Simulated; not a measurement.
Molecular dynamics of C$_{2}$H$_{6}$FNSi (part 1 of 2)

The run: molecular dynamics of C$_{2}$H$_{6}$FNSi, SMILES C=N[SiH2]CF. Method and program: UKS PBE-d3bjatm/def2-SVP.

The geometry comes from this level: PBE0-D4/def2-TZVP. Figures and captions count atoms from 1; the log counts them from 0 in places.

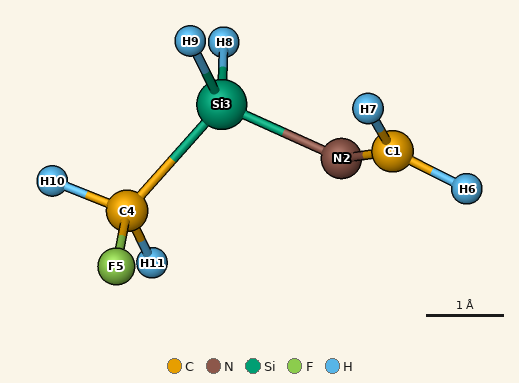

The starting structure (ball-and-stick view, seen at a tilt; atoms are numbered from 1 in the order of the input). Bond lengths as drawn: C–F 1.39 Å, C–H 1.09 to 1.10 Å, C–N 1.26 Å, C–Si 1.89 Å, H–Si 1.49 Å and N–Si 1.74 Å.

## The input
```yaml
crystal:
  periodic: [false, false, false]
  atoms:
    - {symbol: C, position_ang: [-1.328834, 1.545718, 0.780878]}
    - {symbol: N, position_ang: [-1.180953, 0.329899, 0.494892]}
    - {symbol: Si, position_ang: [0.346288, -0.501491, 0.546931]}
    - {symbol: C, position_ang: [0.776105, -1.049014, -1.208737]}
    - {symbol: F, position_ang: [1.044116, 0.059120, -2.007162]}
    - {symbol: H, position_ang: [-2.316093, 2.015904, 0.702982]}
    - {symbol: H, position_ang: [-0.514122, 2.206238, 1.118096]}
    - {symbol: H, position_ang: [0.187336, -1.718135, 1.384617]}
    - {symbol: H, position_ang: [1.444969, 0.355998, 1.083089]}
    - {symbol: H, position_ang: [1.659458, -1.697322, -1.214462]}
    - {symbol: H, position_ang: [-0.052770, -1.603816, -1.660525]}
basis:
  gaussian: {orbitals: def2-SVP}
magnetization: {spin_polarized: true, initial_magnetization: 0}
hamiltonian: {xc: {name: PBE}, dispersion: d3bjatm}
md: {timestep: 2 fs, n_steps: 30, ensemble: nve, temperature: 700, initial_velocities: maxwell_boltzmann, seed: 224}
```

Run as:
```bash
dft run in.yaml --threads 4 --pin off --events-out ev --progress --plain --max-ram 10444MiB
```

## Log
```
Functional definition: PBE
  name "PBE"
  cite "Perdew, Burke & Ernzerhof, Phys. Rev. Lett. 77, 3865 (1996) doi:10.1103/PhysRevLett.77.3865"
  parent pbe
  parameter kappa = 0.804
  parameter beta = 0.06672455060314922
  exchange = pbe_x(kappa = kappa, mu = beta*pi^2/3)
  correlation = pbe_c(beta = beta)
1180 factors; their error is unknown
mean field evaluation 1: about -14228.6892 eV, gradient 4.1e1 eV
mean field evaluation 2: about -14209.2438 eV, gradient 7.3e1 eV
mean field evaluation 4: about -14236.5291 eV, gradient 6.4e0 eV
mean field evaluation 8: about -14236.7272 eV, gradient 1.4e-1 eV
mean field evaluation 16: about -14236.6485 eV, gradient 1.7e-4 eV
mean field -14236.64849806 eV, -523.1871823566 hartree, gradient 5.9e-6 eV, S^2 0.000000; 0 other end points of the search recorded, 0 dependent functions left out
the calculation of the forces begins
reference -14236.64853075 eV, -523.1871835582 hartree; 24, 24 occupied and 80, 80 virtual orbitals, 1180 factors
md step     0: t =     0.00 fs  T =   700.0 K  F+E_penalty+E_count = -14236.86346001 eV  E_kin = 0.814338 eV  conserved = -14236.04912202 eV  (32 SCF iters)
these checks for a lower state are left out or cut short: starts, cluster_reference, orbital_swaps, neighbouring_geometries, increment
1180 factors; their error is unknown
mean field -14236.41012610 eV, -523.1784223487 hartree, gradient 6.2e-6 eV, S^2 0.000000; 0 other end points of the search recorded, 0 dependent functions left out
the calculation of the forces begins
reference -14236.41015864 eV, -523.1784235447 hartree; 24, 24 occupied and 80, 80 virtual orbitals, 1180 factors
md step     1: t =     2.00 fs  T =   548.8 K  F+E_penalty+E_count = -14236.62485145 eV  E_kin = 0.638454 eV  conserved = -14235.98639714 eV  (33 SCF iters, 3 dispersion substeps)
[... from here on the SCF iterations and repeated set-up lines of each step are left out, up to the last step ...]
md step     2: t =     4.00 fs  T =   340.0 K  F+E_penalty+E_count = -14236.35706028 eV  E_kin = 0.395515 eV  conserved = -14235.96154483 eV  (32 SCF iters, 3 dispersion substeps)
md step     3: t =     6.00 fs  T =   405.4 K  F+E_penalty+E_count = -14236.46933647 eV  E_kin = 0.471568 eV  conserved = -14235.99776894 eV  (32 SCF iters, 3 dispersion substeps)
md step     4: t =     8.00 fs  T =   323.3 K  F+E_penalty+E_count = -14236.39959271 eV  E_kin = 0.376146 eV  conserved = -14236.02344643 eV  (31 SCF iters, 3 dispersion substeps)
md step     5: t =    10.00 fs  T =   268.7 K  F+E_penalty+E_count = -14236.25706536 eV  E_kin = 0.312552 eV  conserved = -14235.94451346 eV  (33 SCF iters, 3 dispersion substeps)
md step     6: t =    12.00 fs  T =   499.0 K  F+E_penalty+E_count = -14236.58336974 eV  E_kin = 0.580510 eV  conserved = -14236.00286006 eV  (33 SCF iters, 3 dispersion substeps)
md step     7: t =    14.00 fs  T =   399.3 K  F+E_penalty+E_count = -14236.41551122 eV  E_kin = 0.464568 eV  conserved = -14235.95094323 eV  (33 SCF iters, 3 dispersion substeps)
md step     8: t =    16.00 fs  T =   438.7 K  F+E_penalty+E_count = -14236.46112968 eV  E_kin = 0.510339 eV  conserved = -14235.95079095 eV  (32 SCF iters, 3 dispersion substeps)
md step     9: t =    18.00 fs  T =   593.9 K  F+E_penalty+E_count = -14236.70371432 eV  E_kin = 0.690939 eV  conserved = -14236.01277495 eV  (32 SCF iters, 3 dispersion substeps)
md step    10: t =    20.00 fs  T =   363.6 K  F+E_penalty+E_count = -14236.33955385 eV  E_kin = 0.422956 eV  conserved = -14235.91659783 eV  (32 SCF iters, 3 dispersion substeps)
md step    11: t =    22.00 fs  T =   445.0 K  F+E_penalty+E_count = -14236.57085515 eV  E_kin = 0.517721 eV  conserved = -14236.05313416 eV  (32 SCF iters, 3 dispersion substeps)
md step    12: t =    24.00 fs  T =   392.8 K  F+E_penalty+E_count = -14236.45830551 eV  E_kin = 0.456938 eV  conserved = -14236.00136731 eV  (32 SCF iters, 3 dispersion substeps)
md step    13: t =    26.00 fs  T =   263.3 K  F+E_penalty+E_count = -14236.27902524 eV  E_kin = 0.306304 eV  conserved = -14235.97272139 eV  (34 SCF iters, 3 dispersion substeps)
md step    14: t =    28.00 fs  T =   411.6 K  F+E_penalty+E_count = -14236.49342986 eV  E_kin = 0.478814 eV  conserved = -14236.01461560 eV  (33 SCF iters, 3 dispersion substeps)
md step    15: t =    30.00 fs  T =   358.9 K  F+E_penalty+E_count = -14236.45376826 eV  E_kin = 0.417523 eV  conserved = -14236.03624510 eV  (33 SCF iters, 3 dispersion substeps)
md step    16: t =    32.00 fs  T =   297.3 K  F+E_penalty+E_count = -14236.33125974 eV  E_kin = 0.345864 eV  conserved = -14235.98539608 eV  (34 SCF iters, 3 dispersion substeps)
md step    17: t =    34.00 fs  T =   401.7 K  F+E_penalty+E_count = -14236.48383065 eV  E_kin = 0.467256 eV  conserved = -14236.01657468 eV  (33 SCF iters, 3 dispersion substeps)
md step    18: t =    36.00 fs  T =   196.7 K  F+E_penalty+E_count = -14236.19231819 eV  E_kin = 0.228851 eV  conserved = -14235.96346726 eV  (32 SCF iters, 3 dispersion substeps)
md step    19: t =    38.00 fs  T =   222.0 K  F+E_penalty+E_count = -14236.22560154 eV  E_kin = 0.258281 eV  conserved = -14235.96732058 eV  (33 SCF iters, 3 dispersion substeps)
md step    20: t =    40.00 fs  T =   391.3 K  F+E_penalty+E_count = -14236.49093937 eV  E_kin = 0.455193 eV  conserved = -14236.03574607 eV  (32 SCF iters, 3 dispersion substeps)
md step    21: t =    42.00 fs  T =   296.9 K  F+E_penalty+E_count = -14236.25119980 eV  E_kin = 0.345354 eV  conserved = -14235.90584611 eV  (32 SCF iters, 3 dispersion substeps)
md step    22: t =    44.00 fs  T =   506.3 K  F+E_penalty+E_count = -14236.63442922 eV  E_kin = 0.589012 eV  conserved = -14236.04541728 eV  (31 SCF iters, 3 dispersion substeps)
md step    23: t =    46.00 fs  T =   421.3 K  F+E_penalty+E_count = -14236.48065195 eV  E_kin = 0.490060 eV  conserved = -14235.99059218 eV  (32 SCF iters, 3 dispersion substeps)
md step    24: t =    48.00 fs  T =   296.1 K  F+E_penalty+E_count = -14236.31032293 eV  E_kin = 0.344477 eV  conserved = -14235.96584639 eV  (34 SCF iters, 3 dispersion substeps)
md step    25: t =    50.00 fs  T =   416.2 K  F+E_penalty+E_count = -14236.49621815 eV  E_kin = 0.484201 eV  conserved = -14236.01201747 eV  (35 SCF iters, 3 dispersion substeps)
md step    26: t =    52.00 fs  T =   286.8 K  F+E_penalty+E_count = -14236.34640404 eV  E_kin = 0.333682 eV  conserved = -14236.01272159 eV  (32 SCF iters, 3 dispersion substeps)
md step    27: t =    54.00 fs  T =   243.7 K  F+E_penalty+E_count = -14236.28666234 eV  E_kin = 0.283485 eV  conserved = -14236.00317719 eV  (33 SCF iters, 3 dispersion substeps)
md step    28: t =    56.00 fs  T =   341.7 K  F+E_penalty+E_count = -14236.41381146 eV  E_kin = 0.397529 eV  conserved = -14236.01628266 eV  (32 SCF iters, 3 dispersion substeps)
md step    29: t =    58.00 fs  T =   175.5 K  F+E_penalty+E_count = -14236.17013302 eV  E_kin = 0.204219 eV  conserved = -14235.96591390 eV  (33 SCF iters, 3 dispersion substeps)
these checks for a lower state are left out or cut short: starts, cluster_reference, orbital_swaps, neighbouring_geometries, increment
1180 factors; their error is unknown
mean field -14236.07797431 eV, -523.1662159955 hartree, gradient 1.2e-5 eV, S^2 0.000000; 0 other end points of the search recorded, 0 dependent functions left out
the calculation of the forces begins
reference -14236.07800777 eV, -523.1662172251 hartree; 24, 24 occupied and 80, 80 virtual orbitals, 1180 factors
1180 factors; their error is unknown
mean field evaluation 256: about -14235.8850 eV, gradient 7.5e0 eV
mean field -14236.07797431 eV, -523.1662159955 hartree, gradient 1.4e-5 eV, S^2 0.000000; 1 other end points of the search recorded, 0 dependent functions left out
the calculation of the forces begins
reference -14236.07800777 eV, -523.1662172251 hartree; 24, 24 occupied and 80, 80 virtual orbitals, 1180 factors
md step    30: t =    60.00 fs  T =   268.6 K  F+E_penalty+E_count = -14236.29025663 eV  E_kin = 0.312500 eV  conserved = -14235.97775628 eV  (33 SCF iters, 3 dispersion substeps)
```

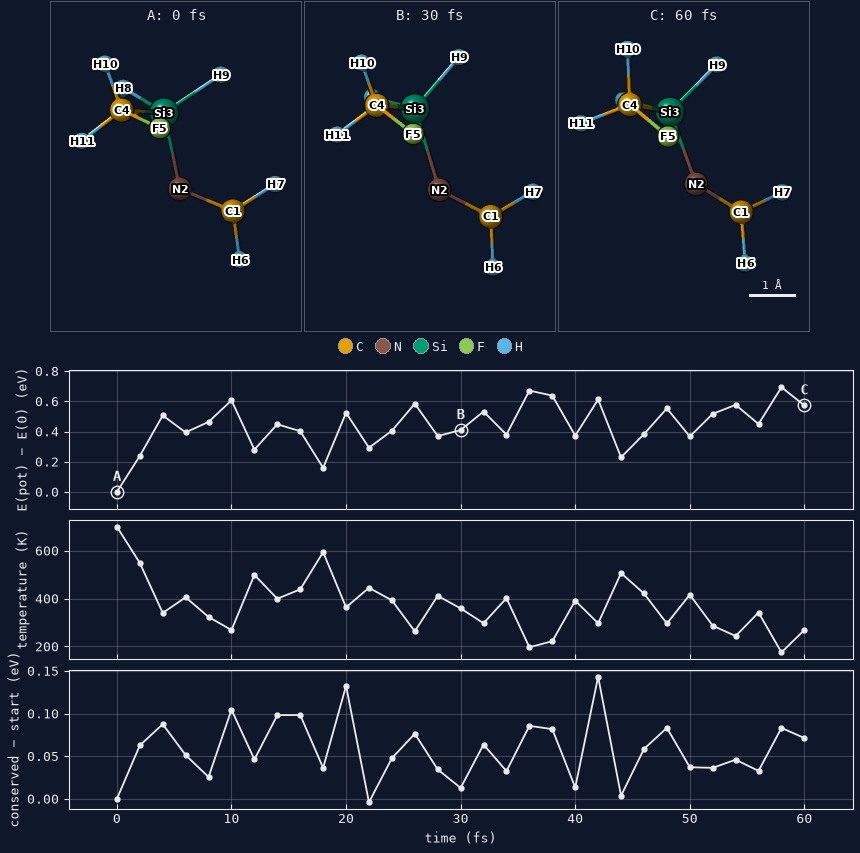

Frames of the molecular dynamics (ball-and-stick, seen at a tilt) above the curves, on which the letters mark them. The trajectory kept here has 31 frames over 60 fs. The temperature starts at 700 K, ranges from 176 to 700 K and averages 320 K over the second half. The potential energy ends 0.573 eV above its first value. The conserved quantity stays within 0.15 eV. After an unweighted best fit of the last frame on the first, the root-mean-square displacement is 0.33 Å, and H7 has moved furthest (0.60 Å).

```
Total energy: -14236.29029009 eV, -523.1740184565 hartree
Atom 0 at    -1.382871     1.528622     0.797231 Å, force    -1.542100     2.985641     1.307859 eV/Å
Atom 1 at    -0.932071     0.494624     0.306780 Å, force    -0.738399    -1.054158    -1.105727 eV/Å
Atom 2 at     0.337270    -0.558433     0.581677 Å, force     1.039097    -1.447915    -0.285405 eV/Å
Atom 3 at     0.886640    -1.093743    -1.160455 Å, force     2.050457    -0.056818    -0.547017 eV/Å
Atom 4 at     0.840825     0.096794    -1.996791 Å, force     0.345146    -1.565141     0.885822 eV/Å
Atom 5 at    -2.298448     2.028135     0.336785 Å, force     0.417810    -0.167637     0.273728 eV/Å
Atom 6 at    -0.996717     2.092488     1.728516 Å, force    -0.042858    -0.441189    -0.627857 eV/Å
Atom 7 at    -0.088584    -1.785070     1.297435 Å, force    -0.349462    -0.338505     0.185816 eV/Å
Atom 8 at     1.427648    -0.015575     1.405068 Å, force     0.701014     0.388456     0.206834 eV/Å
Atom 9 at     2.043358    -1.512750    -1.023719 Å, force    -2.347440     0.926206    -0.717162 eV/Å
Atom 10 at     0.272727    -1.924201    -1.650052 Å, force     0.466736     0.771060     0.423108 eV/Å
Dipole moment:    -0.036943    -0.062365     0.307584 e Å
```

## Trajectory as extended XYZ (Å, eV, eV/Å), 19 of the 31 frames kept, from step=0 to step=30
```
11
Properties=species:S:1:pos:R:3:forces:R:3 step=0 time_fs=0.0 energy=-14236.86346 temperature=700.0
C    -1.3288    1.5457    0.7809   -0.1035   0.4997   0.1070
N    -1.1810    0.3299    0.4949   -0.3520  -0.9174  -0.2968
Si    0.3463   -0.5015    0.5469    0.2881  -0.2195   0.0076
C     0.7761   -1.0490   -1.2087    0.0498   0.4460  -0.1030
F     1.0441    0.0591   -2.0072    0.0441   0.3212  -0.0944
H    -2.3161    2.0159    0.7030   -0.5746   0.3338  -0.0355
H    -0.5141    2.2062    1.1181    0.4474   0.4554   0.2146
H     0.1873   -1.7181    1.3846   -0.0401  -0.2621   0.1853
H     1.4450    0.3560    1.0831    0.2643   0.1874   0.1021
H     1.6595   -1.6973   -1.2145    0.4496  -0.4479   0.0755
H    -0.0528   -1.6038   -1.6605   -0.4730  -0.3966  -0.1624
11
Properties=species:S:1:pos:R:3:forces:R:3 step=2 time_fs=4.0 energy=-14236.35706 temperature=340.0
C    -1.3290    1.5294    0.7845   -0.8652   2.7606   0.3329
N    -1.1330    0.3440    0.4746   -0.7000  -1.3254  -0.3262
Si    0.3402   -0.4990    0.5565    1.6416  -0.3629  -0.1463
C     0.7746   -1.0122   -1.2343    1.1304  -3.8637   1.3012
F     1.0200    0.0395   -1.9915    0.6027   1.9862  -1.5720
H    -2.3770    1.9430    0.6465    0.5283   0.1533   0.2058
H    -0.5392    2.2831    1.1580   -0.5111  -0.5666  -0.1480
H     0.0775   -1.7768    1.2562    0.0996  -0.2736   0.4022
H     1.4776    0.3852    1.1782   -0.4866  -0.5698  -0.2965
H     1.8047   -1.7524   -1.1288   -2.3173   1.5524  -0.3938
H    -0.0563   -1.6625   -1.7161    0.8775   0.5096   0.6407
11
Properties=species:S:1:pos:R:3:forces:R:3 step=3 time_fs=6.0 energy=-14236.46934 temperature=405.4
C    -1.3324    1.5337    0.7880   -1.0523   1.7690  -0.0602
N    -1.1115    0.3452    0.4631   -1.2133  -0.2320  -0.0641
Si    0.3401   -0.4983    0.5610    1.7476  -1.1529  -0.0992
C     0.7796   -1.0104   -1.2423    0.7212  -3.4938   2.2989
F     1.0095    0.0348   -1.9877    0.7816   2.6738  -2.1229
H    -2.3881    1.9174    0.6277    0.5393   0.2129   0.2410
H    -0.5749    2.2967    1.1719   -0.2896  -0.4545  -0.0459
H     0.0262   -1.8263    1.2159    0.2642   0.2239   0.2417
H     1.4708    0.3725    1.2116   -0.4351  -0.6163  -0.2950
H     1.7496   -1.6951   -1.1042   -1.3251   0.9117  -0.4779
H    -0.0130   -1.6673   -1.7110    0.2615   0.1584   0.3836
11
Properties=species:S:1:pos:R:3:forces:R:3 step=5 time_fs=10.0 energy=-14236.25706 temperature=268.7
C    -1.3489    1.5532    0.7928   -0.3213  -1.3666  -0.8417
N    -1.0802    0.3493    0.4402   -2.1201   1.9408   0.4228
Si    0.3468   -0.5026    0.5694    0.8812  -2.3590  -0.4422
C     0.7888   -1.0304   -1.2354   -2.8242   1.4366   1.9268
F     0.9932    0.0419   -1.9931    0.5418   2.0240  -1.6914
H    -2.3706    1.8978    0.6140   -0.6197   0.5204   0.0063
H    -0.6560    2.2923    1.2063    0.6497   0.3818   0.4312
H    -0.0407   -1.8850    1.1596    0.4406   0.6916   0.1653
H     1.4204    0.2831    1.2505    0.4138  -0.0970   0.1390
H     1.6287   -1.5682   -1.0934    4.0228  -2.4819   0.1859
H     0.0597   -1.6881   -1.6784   -1.0647  -0.6908  -0.3021
```

The run behind this (11 atoms in its input) took 46 s (wall time) on 4 threads of Arm Neoverse V2. The host was shared, so the time is rough. The program was a development build.
